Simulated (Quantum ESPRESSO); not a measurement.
# Which axis? Three views of RuB₂

RuB₂, orthorhombic, space group Pmmn (No. 59), with a = 2.857 Å, b = 4.622 Å and c = 4.024 Å. The picture shows the structure after relaxing cell and atoms with PBEsol in Quantum ESPRESSO.

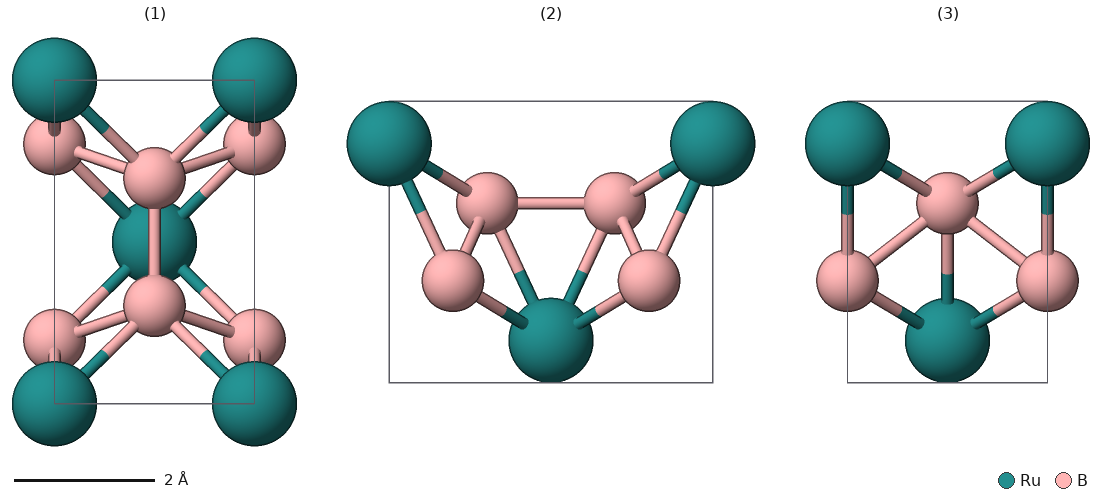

**Panel (1) looks down which axis?** Down c: its outline is spanned by a and b (2.86 by 4.62 Å), which the scale bar confirms.

**Panel (2) looks down which axis?** Down a: its outline is spanned by b and c (4.62 by 4.02 Å), which the scale bar confirms.

**Panel (3) looks down which axis?** Down b: its outline is spanned by a and c (2.86 by 4.02 Å), which the scale bar confirms.

Atoms that lie behind one another merge in such a view: the 11 balls drawn show at 7 places down a, 6 places down b and 11 places down c.

Cost of the run (Quantum ESPRESSO's pw.x, cell relaxation, PBEsol, B2Ru, 6 atoms, k-mesh 8×6×6, cutoff 1142.9 eV): 3.9 min of wall time on 4 MPI ranks of Arm Neoverse V2, shared host.

[This study's Quantum ESPRESSO runs used version 7.5.]
